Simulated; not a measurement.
# MnGa: which moments are parallel?

MnGa in the hexagonal space group P6̄m2. Collinear spins, LDA. Arrows show the moments; their direction in space is only a way to draw them. Other atoms are drawn small. Thin lines mark a cell that repeats in the calculation.

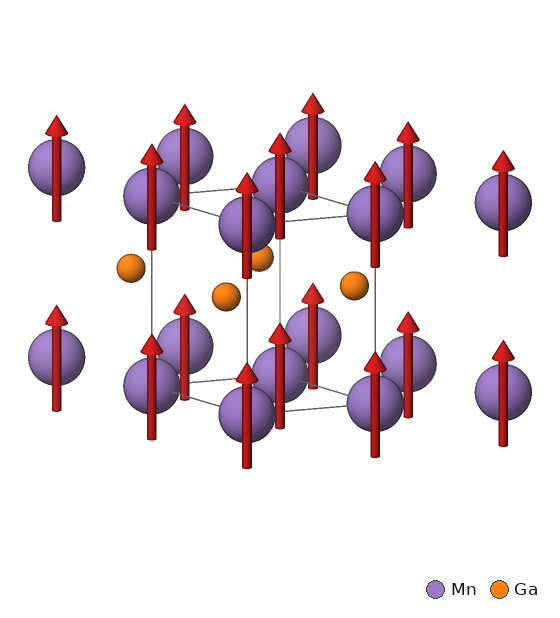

The Mn atoms carry 1.84 μB each, as the program attributes them to the atoms. The cell that ran holds one such atom, so the moments of all Mn atoms are parallel by construction. One run doesn't tell whether another order has a lower energy.

The run (SCF, LDA, spin-polarised, MnGa, 2 atoms, k-mesh 16×16×10, cutoff 420 eV) took 17 s on 2 threads of Arm Neoverse V1, shared host.
